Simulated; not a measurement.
# TiO2 (Rutile, P4_2/mnm): top mode with the field, highest of q along x, y and z against volume, fitted and tested on a withheld row

System: TiO2 (Rutile, P4_2/mnm), 4 O and 2 Ti in the cell. From the study “Phonons of TiO2 (Rutile, P4_2/mnm) against volume”.

Method: DFT PBE, scalar-relativistic, plane waves, PAW; PAW set soft_1. Settings shared by all rows: cutoff 420 eV. These are harmonic frequencies at zero temperature: anharmonic shifts, linewidths and thermal expansion are left out. Only the zone centre was solved, so an instability at another wavevector cannot show here.

Each row is one cell with its response, relaxed at fixed volume as far as symmetry leaves anything free; energies are extrapolated to zero smearing, and E0 is that at rest; the axis is the Cartesian z axis of the cell; imaginary frequencies occur in the series; shape and atoms are relaxed in each cell where symmetry leaves them free.

Results; the value marked ? is withheld:

```csv
volume (Å³/atom),"top mode with the field, highest of q along x, y and z (cm⁻¹)"
9.5856,902.0
9.7986,873.5
10.012,846.2
10.225,820.0
10.438,794.9
10.544,782.8
10.651,?
10.864,748.4
11.077,727.1
11.29,707.3
```

Choose a law, fit it, and give the withheld top mode with the field, highest of q along x, y and z (volume = 10.651 Å³/atom).

**Law.** A mode with a constant Grüneisen parameter γ obeys ln ω = const − γ ln V, a straight line in u = ln(V/10.544). In symbols, ln ω = c0 + c1 u, with top mode with the field, highest of q along x, y and z in cm⁻¹.

**Fit.** Least squares on 9 rows: the means are -0.0126264 for u and 6.68187 for ln ω; the sums about the means are Sxx = 0.0247468 and Sxy = -0.0369132. So c1 = Sxy/Sxx = -1.4916 and c0 = 6.68187 − c1 × (-0.0126264) = 6.663.

```csv
volume (Å³/atom),u,ln ω,computed,fit,computed − fit
9.5856,-0.095295,6.8046,902.0,902.48,-0.48
9.7986,-0.073317,6.7725,873.5,873.37,0.13
10.012,-0.051773,6.7408,846.2,845.75,0.45
10.225,-0.030721,6.7093,820.0,819.61,0.39
10.438,-0.010104,6.6782,794.9,794.78,0.12
10.544,0,6.6629,782.8,782.90,-0.10
10.864,0.029898,6.6179,748.4,748.75,-0.35
11.077,0.049314,6.5891,727.1,727.38,-0.28
11.29,0.06836,6.5615,707.3,707.00,0.30
```

The slope gives γ = −c1 = 1.49: the frequency falls as the cell expands.

**Prediction.** At volume = 10.651 Å³/atom, u = 0.010097, the fit gives ln ω = 6.6479, so the law predicts 771.19 cm⁻¹. The computed value is 771.1 cm⁻¹, 0.09 below the prediction (under 0.1 % of it). The row lies between fitted rows, so this is an interpolation.

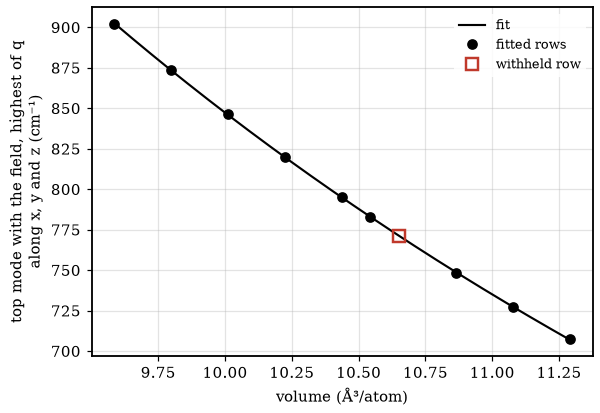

The rows, the fitted law and the withheld row.

Wall times in the study that this comes from, which may hold more runs than are used here (PBE, TiO2, 6 atoms, cutoff 420 eV), all on 4 threads of AMD EPYC 9R45 (Zen 5), shared host:

| run | k-mesh | runs | wall time |
| --- | --- | --- | --- |
| cell relaxation | 6×6×10 | 1 | 4.4 s |
| cell relaxation | 8×8×12 | 10 | 2 to 7.7 s each |
| DFPT phonons and Raman tensors | 8×8×12 | 1 | 2.6 min |
| DFPT phonons | 8×8×12 | 9 | 51 to 55 s each |

[Logs are printed without paths, hosts, clocks, repeated set-up lines and the standing remarks that a program may print on its own settings, such as how far it seeks lower states.]

[Hosts, paths, dates, database ids (printed as entryN), source tags and the programs' standing remarks are cut or masked in the printed files.]
